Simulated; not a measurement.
## Single-point calculation, with input and output: B4NH5

B4NH5 (closo-1-NB4 (H on N)), multiplicity 5, computed with UKS r2SCANh-d4/6-31++G**.

Some settings of this run were made unusual or wrong on purpose. The geometry comes from this level: B3LYP-D4/def2-SVP. Figures and captions count atoms from 1; the log counts them from 0 in places.

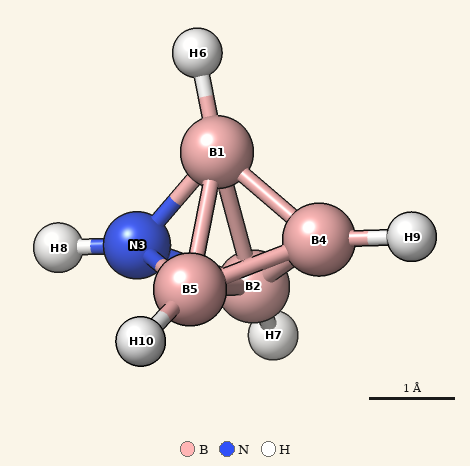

Fig. 1: The structure (ball-and-stick view, seen at a tilt; atoms are numbered from 1 in the order of the input).

**Input**
```yaml
crystal:
  periodic: [false, false, false]
  atoms:
    - {symbol: B, position_ang: [0.122473, 0.672471, 0.820570]}
    - {symbol: B, position_ang: [0.664089, -0.828410, -0.115166]}
    - {symbol: N, position_ang: [0.644538, 0.604612, -0.596684]}
    - {symbol: B, position_ang: [-0.773533, -0.725602, 0.716106]}
    - {symbol: B, position_ang: [-0.793541, 0.149391, -0.698940]}
    - {symbol: H, position_ang: [0.387032, 1.535254, 1.605122]}
    - {symbol: H, position_ang: [1.525674, -1.619994, -0.362085]}
    - {symbol: H, position_ang: [1.256609, 1.178725, -1.163289]}
    - {symbol: H, position_ang: [-1.494660, -1.402039, 1.383667]}
    - {symbol: H, position_ang: [-1.538682, 0.435583, -1.589311]}
basis:
  gaussian: {orbitals: "6-31++G**"}
magnetization: {spin_polarized: true, initial_magnetization: 4}
hamiltonian: {xc: {name: r2SCANh}, dispersion: d4}
scf: {omitted_lower_state_checks: [starts]}
output: {forces: true}
```

Run on 4 threads of Arm Neoverse V1, 23 GiB of memory available, shared host.

Launched with:
```bash
dft run in.yaml --threads 4 --pin off --events-out ev --progress --plain --max-ram 3916MiB
```

**The program's output**
```
Functional definition: r2SCANh
  name "r2SCANh"
  cite "Bursch, Neugebauer, Ehlert & Grimme, J. Chem. Phys. 156, 134105 (2022) doi:10.1063/5.0086040"
  cite "Furness, Kaplan, Ning, Perdew & Sun, J. Phys. Chem. Lett. 11, 8208 (2020) doi:10.1021/acs.jpclett.0c02405"
  cite "Furness, Kaplan, Ning, Perdew & Sun, J. Phys. Chem. Lett. 11, 9248 (2020) doi:10.1021/acs.jpclett.0c03077"
  parent r2scan
  parameter a = 0.1
  parameter k0 = 0.174
  parameter k1 = 0.065
  parameter a1 = 4.9479
  exchange = (1 - a)*r2scan_x(k0 = k0, k1 = k1, a1 = a1) + a*exact_x
  correlation = r2scan_c
these checks for a lower state are left out or cut short: starts
1117 factors; integrals over basis functions are off by at most 6.6e-4 eV
mean field evaluation 1: about -4253.7431 eV, gradient 4.7e1 eV
mean field evaluation 2: about -4226.0198 eV, gradient 8.0e1 eV
mean field evaluation 4: about -4265.3760 eV, gradient 3.8e0 eV
mean field evaluation 8: about -4265.5729 eV, gradient 1.3e-1 eV
mean field evaluation 16: about -4265.5732 eV, gradient 1.1e-4 eV
mean field -4265.57323447 eV, -156.7569250574 hartree, gradient 3.9e-5 eV, S^2 6.017868; 0 other end points of the search recorded, 0 dependent functions left out
the calculation of the forces begins
reference -4265.57328650 eV, -156.7569269695 hartree; 18, 14 occupied and 107, 111 virtual orbitals, 1117 factors
Total energy: -4265.62060991 eV, -156.7586660728 hartree
Atom 0 at     0.122473     0.672471     0.820570 Å, force     1.963697     3.705638     1.303703 eV/Å
Atom 1 at     0.664089    -0.828410    -0.115166 Å, force     3.773972    -1.310442    -1.823949 eV/Å
Atom 2 at     0.644538     0.604612    -0.596684 Å, force     0.299899     0.281018    -0.277525 eV/Å
Atom 3 at    -0.773533    -0.725602     0.716106 Å, force    -3.930576    -3.686973     3.638563 eV/Å
Atom 4 at    -0.793541     0.149391    -0.698940 Å, force    -1.097867     1.957313    -3.774904 eV/Å
Atom 5 at     0.387032     1.535254     1.605122 Å, force    -0.360273    -0.366823     0.285180 eV/Å
Atom 6 at     1.525674    -1.619994    -0.362085 Å, force    -0.388359    -0.289154     0.333619 eV/Å
Atom 7 at     1.256609     1.178725    -1.163289 Å, force    -0.235188    -0.220541     0.217644 eV/Å
Atom 8 at    -1.494660    -1.402039     1.383667 Å, force     0.287534     0.269733    -0.266157 eV/Å
Atom 9 at    -1.538682     0.435583    -1.589311 Å, force    -0.312838    -0.339770     0.363826 eV/Å
Dipole moment:     0.235464     0.220856    -0.217988 e Å
Checks for a lower state left out: starts
```

**What the run reported**

```csv
quantity,value
outcome,converged
total energy,−4265.6206 eV
mean-field energy,−4265.5733 eV
dispersion energy,−0.0473 eV
⟨S²⟩,6.018
SCF solution under orbital rotations,stable
largest force (length of the vector),6.502 eV/Å
dipole moment,1.87 D
wall time,4.7 s (CPU time 17 s)
peak memory,0.38 GiB
```

This input holds a deliberate fault: spin. The program still converged, but the numbers can't be taken as results for the intended system.
